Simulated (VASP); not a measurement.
# Te2Pt (Moncheite) with PBE + D3(BJ): from relaxation to properties, part 2 of 4

Aim: relax Te2Pt (Moncheite) with PBE + D3(BJ), compute its properties on that cell and hold them against experiment. The start is a cell from a database of measured crystal structures.

VASP 6.6.1, plane waves and PAW; the level of theory is named at each step.

Still holding for the runs below: The k-mesh is coarse for a metal.

So far. Step 2 (Full relaxation (PBE + D3(BJ))): It ends with a largest force of 0.001 eV/Å and a pressure of 0.04 GPa. The volume lies +0.3 % from that of the database's start. The relaxed cell has a = 4.046, c = 5.124 Å (conventional setting).

The database entry behind the starting cell differs from later determinations by our own check (about 0.4 % short, ideal inner coordinate), so it need not match the best structure at ambient conditions.

## 3. Single point with fields (PBE + D3(BJ))

Level of this step: PBE with D3(BJ); plane waves and PAW (Te, Pt) (VASP).

The relaxed cell gets a fresh self-consistent run, on a basis set for its own volume, to fix the density and to check the remaining stress.

File INCAR:

```
SYSTEM = Te2Pt
PREC = Accurate
ENCUT = 400
EDIFF = 1E-06
NELM = 100
ISMEAR = 0
SIGMA = 0.05
LREAL = .FALSE.
ALGO = Normal
GGA = PE
IVDW = 12
NBANDS = 17
LORBIT = 11
LWAVE = .FALSE.
LCHARG = .TRUE.
ISIF = 2
LELF = .TRUE.
LVHAR = .TRUE.
```

File POSCAR:

```
Te2Pt
1.0
    4.0457316313      0.0000000000      0.0000000000
   -2.0228658157      3.5037063697      0.0000000000
    0.0000000000      0.0000000000      5.1244101219
Te Pt
2 1
Direct
    0.3333333333      0.6666666667      0.2653140221
    0.6666666667      0.3333333333      0.7346859779
    0.0000000000      0.0000000000      0.0000000000
```

File KPOINTS:

```
Automatic mesh
0
Gamma
6 6 4
0 0 0
```

Potentials, in the order of the species: Te and Pt (PBE family, release 64).

Run with:

```sh
$ mpirun -np 2 vasp_std
```

The program printed:

```text
[banner, memory and clock lines left out]
running    2 mpi-ranks, on    1 nodes
 distrk:  each k-point on    2 cores,    1 groups
 distr:  one band on    1 cores,    2 groups

 POSCAR found type information on POSCAR TePt
 POSCAR found :  2 types and       3 ions
 LDA part: xc-table for (Slater+PW92), standard interpolation
|                                                                             |
|           W    W    AA    RRRRR   N    N  II  N    N   GGGG   !!!           |
|           W    W   A  A   R    R  NN   N  II  NN   N  G    G  !!!           |
|           W    W  A    A  R    R  N N  N  II  N N  N  G       !!!           |
|           W WW W  AAAAAA  RRRRR   N  N N  II  N  N N  G  GGG   !            |
|           WW  WW  A    A  R   R   N   NN  II  N   NN  G    G                |
|           W    W  A    A  R    R  N    N  II  N    N   GGGG   !!!           |
|                                                                             |
|     The number of bands has been changed from the values supplied in        |
|     The orbitals not found in the WAVECAR file will be initialized with     |
|     random numbers, which is usually adequate. For correlated               |
|     calculations, however, you should redo the groundstate calculation.     |
|     I found NBANDS = 17. Now, NBANDS = 18.                                  |
|                                                                             |

 POSCAR, INCAR and KPOINTS ok, starting setup
 FFT: planning ... GRIDC
 FFT: planning ... GRID_SOFT
 FFT: planning ... GRID
 WAVECAR not read
 entering main loop
       N       E                     dE             d eps       ncg     rms          rms(c)
DAV:   1     0.883661200304E+02    0.88366E+02   -0.79226E+03   872   0.831E+02
DAV:   2    -0.100254612456E+02   -0.98392E+02   -0.95228E+02  1062   0.175E+02
DAV:   3    -0.138403851657E+02   -0.38149E+01   -0.37592E+01  1040   0.343E+01
DAV:   4    -0.138876109281E+02   -0.47226E-01   -0.47182E-01  1080   0.430E+00
DAV:   5    -0.138884746105E+02   -0.86368E-03   -0.86367E-03  1042   0.526E-01    0.133E+01
DAV:   6    -0.136337566567E+02    0.25472E+00   -0.19977E+00   930   0.115E+01    0.849E+00
DAV:   7    -0.135406606556E+02    0.93096E-01   -0.49247E-01   898   0.648E+00    0.379E+00
DAV:   8    -0.135133761800E+02    0.27284E-01   -0.71648E-02   940   0.218E+00    0.842E-01
DAV:   9    -0.135123116447E+02    0.10645E-02   -0.73197E-03   958   0.658E-01    0.356E-01
DAV:  10    -0.135123676950E+02   -0.56050E-04   -0.97414E-04  1018   0.184E-01    0.801E-02
DAV:  11    -0.135123653027E+02    0.23924E-05   -0.11360E-04   968   0.647E-02    0.658E-02
DAV:  12    -0.135123691464E+02   -0.38437E-05   -0.61602E-06  1018   0.153E-02    0.393E-02
DAV:  13    -0.135123692237E+02   -0.77387E-07   -0.56209E-06   904   0.173E-02
   1 F= -.15205075E+02 E0= -.15204644E+02  d E =-.862736E-03
```

The job ended after 5 s (2 MPI ranks of AMD EPYC 9R45, shared host; peak memory 0.26 GiB; 9.3 s of CPU time).

OUTCAR, selected parts (step 3):

```text
  LATTYP: Found a hexagonal cell.
 ALAT       =     4.0457316313
 C/A-ratio  =     1.2666213652

The static configuration has the point symmetry D_3d.

 Found     24 irreducible k-points:

   k-points           NKPTS =     24   k-points in BZ     NKDIM =     24   number of bands    NBANDS=     18

   ENCUT  =  400.0 eV  29.40 Ry    5.42 a.u.   6.60  6.60  8.36*2*pi/ulx,y,z

   NELECT =      22.0000    total number of electrons

 E-fermi :   8.8348

 k-point     1 :       0.0000    0.0000    0.0000
  band No.  band energies     occupation
    ...
      6       5.1053      2.00000
      7       5.1053      2.00000
      8       6.1588      2.00000
      9       8.3428      2.00000
     10       8.3428      2.00000
     11       9.6447      0.00000
     12       9.6447      0.00000
     13      10.4203      0.00000
     14      11.4348      0.00000
     15      13.0347      0.00000
    ...

 k-point     2 :       0.1667   -0.0000    0.0000
  band No.  band energies     occupation
    ...
      7       4.9827      2.00000
      8       5.7603      2.00000
      9       6.9666      2.00000
     10       7.5178      2.00000
     11       8.4731      2.00000
     12      10.3464      0.00000
     13      10.7502      0.00000
     14      12.7184      0.00000
     15      13.5914      0.00000
     16      15.1975      0.00000
    ...

 Edisp (eV)   -1.69271

  Total       0.02023     0.02023     0.03252    -0.00000     0.00000    -0.00000
  in kB       0.44621     0.44621     0.71736    -0.00000     0.00000    -0.00000
  external pressure =        0.54 kB  Pullay stress =        0.00 kB

  energy-cutoff  :      400.00
  volume of cell :       72.64
      direct lattice vectors                 reciprocal lattice vectors
     4.045731631  0.000000000  0.000000000     0.247174082  0.142706022  0.000000000
    -2.022865816  3.503706370  0.000000000     0.000000000  0.285412045  0.000000000
     0.000000000  0.000000000  5.124410122     0.000000000  0.000000000  0.195144412

 POSITION                                       TOTAL-FORCE (eV/Angst)
 -----------------------------------------------------------------------------------
     -0.00000      2.33580      1.35958        -0.000000      0.000000     -0.001006
      2.02287      1.16790      3.76483         0.000000     -0.000000      0.001006
      0.00000      0.00000      0.00000         0.000000      0.000000      0.000000
 -----------------------------------------------------------------------------------
    total drift:                                0.000000     -0.000000     -0.000000

  FREE ENERGIE OF THE ION-ELECTRON SYSTEM (eV)
  ---------------------------------------------------
  free  energy   TOTEN  =       -15.2050748972 eV

  energy  without entropy=      -15.2042121608  energy(sigma->0) =      -15.20464353

 total charge
# of ion       s       p       d       tot
------------------------------------------
    1        1.397   1.860   0.073   3.331
    2        1.397   1.860   0.073   3.331
    3        0.671   0.628   8.092   9.391
--------------------------------------------------
tot          3.466   4.347   8.239  16.052

[... 2 parts as in an earlier step ...]

[... 7 further parts left out ...]
```

This step gave:

```yaml
scf_cycles: 13
bands: 18
free_energy_toten: -15.21 eV
pressure: 0.05366 GPa
```

Valence electrons inside each PAW sphere by angular momentum. Sphere charges, by row:

| atom | s (e) | p (e) | d (e) | tot (e) |
| --- | --- | --- | --- | --- |
| Te1 | 1.397 | 1.86 | 0.073 | 3.331 |
| Te2 | 1.397 | 1.86 | 0.073 | 3.331 |
| Pt3 | 0.671 | 0.628 | 8.092 | 9.391 |

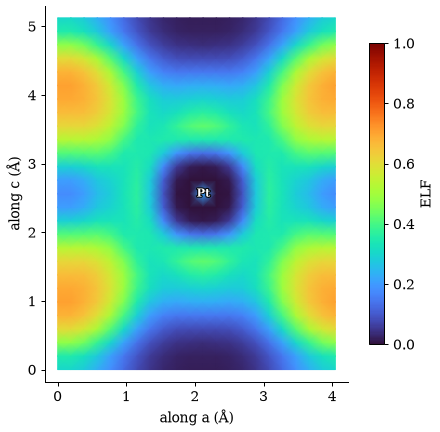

ELF in the ac plane at fractional y = 0.000, with atoms of Pt within 0.2 Å of it. It is the smooth field of the valence electrons, not physical close to the nuclei. The map starts off the cell's origin, so that atoms lie inside it.

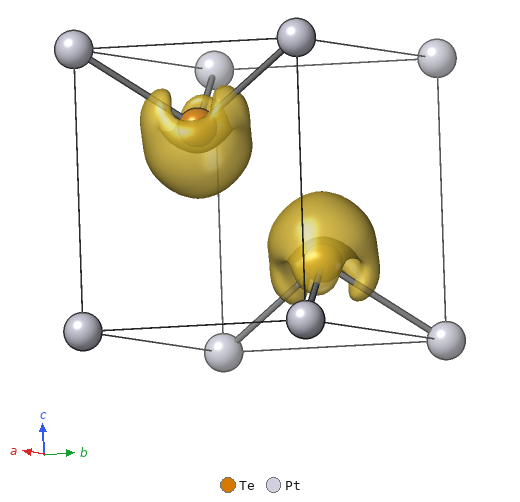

Surface of ELF = 0.81. Bonds to atoms that aren't drawn are left out.

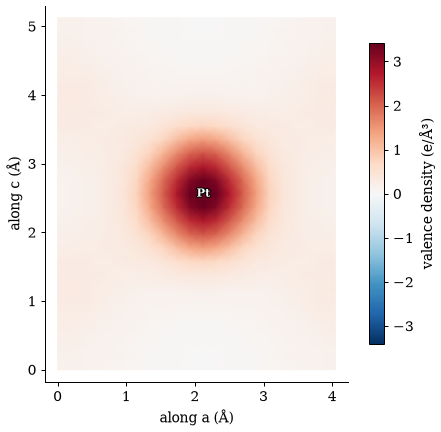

Valence density in the ac plane at fractional y = 0.000, with atoms of Pt within 0.2 Å of it. It is the smooth field of the valence electrons, not physical close to the nuclei. The map starts off the cell's origin, so that atoms lie inside it.

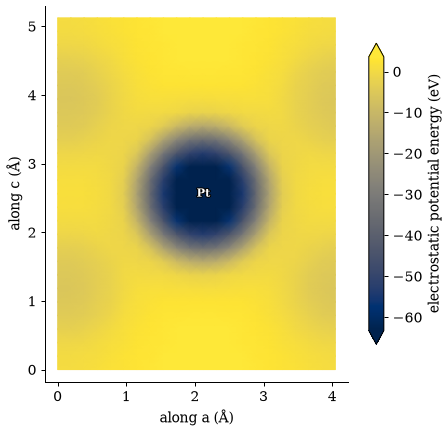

Electrostatic potential energy in the ac plane at fractional y = 0.000, with atoms of Pt within 0.2 Å of it. With pseudopotentials it is smooth inside the atoms' cores, unlike the true potential. The map starts off the cell's origin, so that atoms lie inside it.

In this run the pressure is 0.05 GPa, small enough to go on.

## 4. Bands along the symmetry lines (PBE + D3(BJ))

The mesh alone shows little of the dispersion and can miss band extrema, so KPOINTS_OPT adds a path through the symmetry points after the self-consistent cycle.

File INCAR:

```
SYSTEM = Te2Pt
PREC = Accurate
ENCUT = 400
EDIFF = 1E-06
NELM = 100
ISMEAR = 0
SIGMA = 0.05
LREAL = .FALSE.
ALGO = Normal
GGA = PE
IVDW = 12
NBANDS = 24
LORBIT = 11
LWAVE = .FALSE.
LCHARG = .FALSE.
KPAR = 2
```

POSCAR is that of step 3.

KPOINTS is that of step 3.

File KPOINTS_OPT:

```
Line mode
16
Line-mode
Reciprocal
  0.00000000   0.00000000   0.00000000 GAMMA
  0.50000000   0.00000000   0.00000000 M

  0.50000000   0.00000000   0.00000000 M
  0.33333333   0.33333333   0.00000000 K

  0.33333333   0.33333333   0.00000000 K
  0.00000000   0.00000000   0.00000000 GAMMA

  0.00000000   0.00000000   0.00000000 GAMMA
  0.00000000   0.00000000   0.50000000 A

  0.00000000   0.00000000   0.50000000 A
  0.50000000   0.00000000   0.50000000 L

  0.50000000   0.00000000   0.50000000 L
  0.33333333   0.33333333   0.50000000 H

  0.33333333   0.33333333   0.50000000 H
  0.00000000   0.00000000   0.50000000 A

  0.50000000   0.00000000   0.50000000 L
  0.50000000   0.00000000   0.00000000 M

  0.33333333   0.33333333   0.00000000 K
  0.33333333   0.33333333   0.50000000 H
```

Run with:

```sh
$ mpirun -np 2 vasp_std
```

The program printed:

```text
[... set-up lines as in an earlier step ...]
 entering main loop
       N       E                     dE             d eps       ncg     rms          rms(c)
DAV:   1     0.805623923812E+02    0.80562E+02   -0.76885E+03  1184   0.625E+02
DAV:   2    -0.104513272359E+02   -0.91014E+02   -0.86847E+02  1408   0.145E+02
DAV:   3    -0.138460785442E+02   -0.33948E+01   -0.33729E+01  1464   0.264E+01
DAV:   4    -0.138875548002E+02   -0.41476E-01   -0.41471E-01  1384   0.335E+00
DAV:   5    -0.138884758106E+02   -0.92101E-03   -0.92097E-03  1472   0.471E-01    0.132E+01
DAV:   6    -0.136363526818E+02    0.25212E+00   -0.15634E+00  1304   0.866E+00    0.840E+00
DAV:   7    -0.135427179970E+02    0.93635E-01   -0.37188E-01  1240   0.483E+00    0.393E+00
DAV:   8    -0.135127612411E+02    0.29957E-01   -0.66700E-02  1416   0.177E+00    0.723E-01
DAV:   9    -0.135123168638E+02    0.44438E-03   -0.45215E-03  1408   0.399E-01    0.317E-01
DAV:  10    -0.135123584326E+02   -0.41569E-04   -0.51420E-04  1424   0.115E-01    0.652E-02
DAV:  11    -0.135123641221E+02   -0.56895E-05   -0.81653E-05  1408   0.376E-02    0.522E-02
DAV:  12    -0.135123668610E+02   -0.27389E-05   -0.33225E-06  1456   0.108E-02    0.269E-02
DAV:  13    -0.135123687699E+02   -0.19089E-05   -0.32294E-06  1344   0.101E-02    0.855E-03
DAV:  14    -0.135123687568E+02    0.13157E-07   -0.37210E-07   880   0.329E-03
   1 F= -.15205074E+02 E0= -.15204644E+02  d E =-.860742E-03
 Start KPOINTS_OPT (optional k-point list driver)
k-point batch [1-24\144]
       N       E                     dE             ncg
DAV:   1     0.411059582194E+04   -0.48469E+04     1168
DAV:   2     0.193582244398E+04   -0.21748E+04     1368
DAV:   3     0.185545584515E+04   -0.80367E+02     1504
DAV:   4     0.185442690141E+04   -0.10289E+01     1320
DAV:   5     0.185440142182E+04   -0.25480E-01     1496
DAV:   6     0.185440056263E+04   -0.85918E-03     1344
DAV:   7     0.185440053055E+04   -0.32083E-04     1496
DAV:   8     0.185440052944E+04   -0.11090E-05     1048
DAV:   9     0.185440052932E+04   -0.11717E-06     1016
[...]
k-point batch [121-144\144]
       N       E                     dE             ncg
DAV:   1     0.403403915254E+04   -0.11254E+05     1168
DAV:   2     0.182077632454E+04   -0.22133E+04     1424
DAV:   3     0.174160168663E+04   -0.79175E+02     1472
DAV:   4     0.174053439349E+04   -0.10673E+01     1456
DAV:   5     0.174050633008E+04   -0.28063E-01     1496
DAV:   6     0.174050538761E+04   -0.94247E-03     1464
DAV:   7     0.174050535234E+04   -0.35269E-04     1480
DAV:   8     0.174050535112E+04   -0.12265E-05     1160
DAV:   9     0.174050535100E+04   -0.11869E-06     1128
```

Wall time 25 s (2 MPI ranks); peak memory 0.36 GiB.

From OUTCAR (step 4):

```text
The static configuration has the point symmetry D_3d.

 Found     24 irreducible k-points:

   k-points           NKPTS =     24   k-points in BZ     NKDIM =     24   number of bands    NBANDS=     24

   NELECT =      22.0000    total number of electrons

 E-fermi :   8.8349

 k-point     1 :       0.0000    0.0000    0.0000
  band No.  band energies     occupation
    ...
      6       5.1060      2.00000
      7       5.1060      2.00000
      8       6.1594      2.00000
      9       8.3428      2.00000
     10       8.3428      2.00000
     11       9.6450      0.00000
     12       9.6450      0.00000
     13      10.4203      0.00000
     14      11.4348      0.00000
     15      13.0349      0.00000
    ...

 k-point     2 :       0.1667   -0.0000    0.0000
  band No.  band energies     occupation
    ...
      7       4.9833      2.00000
      8       5.7608      2.00000
      9       6.9670      2.00000
     10       7.5179      2.00000
     11       8.4732      2.00000
     12      10.3465      0.00000
     13      10.7502      0.00000
     14      12.7184      0.00000
     15      13.5915      0.00000
     16      15.1975      0.00000
    ...

 Edisp (eV)   -1.69271

  Total       0.00830     0.00830     0.01951    -0.00000     0.00000     0.00000
  in kB       0.18312     0.18312     0.43026    -0.00000     0.00000     0.00000
  external pressure =        0.27 kB  Pullay stress =        0.00 kB

 POSITION                                       TOTAL-FORCE (eV/Angst)
 -----------------------------------------------------------------------------------
     -0.00000      2.33580      1.35958         0.000000     -0.000000     -0.001270
      2.02287      1.16790      3.76483        -0.000000      0.000000      0.001270
      0.00000      0.00000      0.00000         0.000000      0.000000      0.000000
 -----------------------------------------------------------------------------------
    total drift:                                0.000000     -0.000000     -0.000000

  FREE ENERGIE OF THE ION-ELECTRON SYSTEM (eV)
  ---------------------------------------------------
  free  energy   TOTEN  =       -15.2050744302 eV

  energy  without entropy=      -15.2042136882  energy(sigma->0) =      -15.20464406

[... 8 parts as in an earlier step ...]

[... 5 further parts left out ...]
```

Spin-orbit coupling is off here; with elements this heavy it splits and shifts levels by tenths of an eV or more.

Numbers from this step:

```yaml
scf_cycles: 14
bands: 24
pressure: 0.02655 GPa
```

Electronic bands along the path, in eV, zero at the Fermi level; # counts the bands kept:

| point | #6 | #7 | #8 | #9 | #10 | #11 | #12 | #13 |
| --- | --- | --- | --- | --- | --- | --- | --- | --- |
| Γ | -2.68 | -0.49 | -0.49 | 0.81 | 0.81 | 1.59 | 2.60 | 4.20 |
| M | -3.42 | -3.37 | -3.31 | -2.89 | 0.07 | 2.62 | 3.93 | 5.40 |
| K | -3.61 | -1.92 | -1.80 | -1.80 | -0.20 | -0.20 | 2.53 | 6.47 |
| Γ | -2.68 | -0.49 | -0.49 | 0.81 | 0.81 | 1.59 | 2.60 | 4.20 |
| A | -2.30 | -1.38 | -1.31 | -1.31 | 2.22 | 2.22 | 4.19 | 4.96 |
| L | -3.38 | -3.22 | -2.29 | -0.70 | 0.25 | 1.35 | 4.38 | 4.43 |
| H | -3.99 | -3.45 | -2.70 | -2.70 | 2.62 | 2.62 | 5.84 | 6.77 |
| A | -2.30 | -1.38 | -1.31 | -1.31 | 2.22 | 2.22 | 4.19 | 4.96 |
| jump to L | -3.38 | -3.22 | -2.29 | -0.70 | 0.25 | 1.35 | 4.38 | 4.43 |
| M | -3.42 | -3.37 | -3.31 | -2.89 | 0.07 | 2.62 | 3.93 | 5.40 |
| jump to K | -3.61 | -1.92 | -1.80 | -1.80 | -0.20 | -0.20 | 2.53 | 6.47 |
| H | -3.99 | -3.45 | -2.70 | -2.70 | 2.62 | 2.62 | 5.84 | 6.77 |

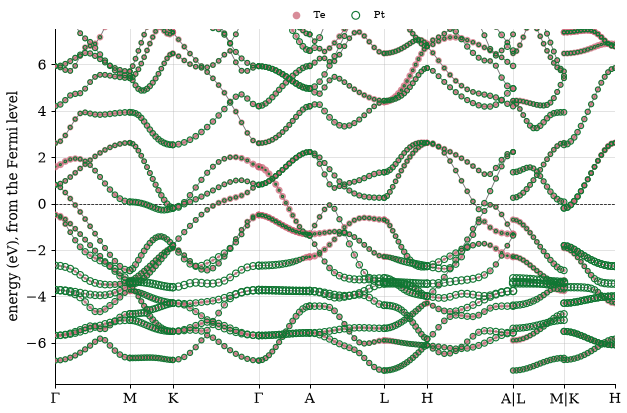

Electronic bands along the path; dots are coloured as in the legend, and their area grows with the weight.

There is no gap at this level.

[end of part 2 of 4]

[Lines on the potential files, build, host, timing and source positions are cut from VASP's logs without a mark.]

[Logs are printed without paths, hosts, clocks, repeated set-up lines and the standing remarks that a program may print on its own settings, such as how far it seeks lower states.]

[Hosts, paths, dates, database ids (printed as entryN), source tags and the programs' standing remarks are cut or masked in the printed files.]

[A measured line is paired with the nearest computed mode of its activity, which favours agreement.]

[In band tables of VASP the shares of atoms and orbitals are scaled to a sum of 1 inside the atoms' spheres.]
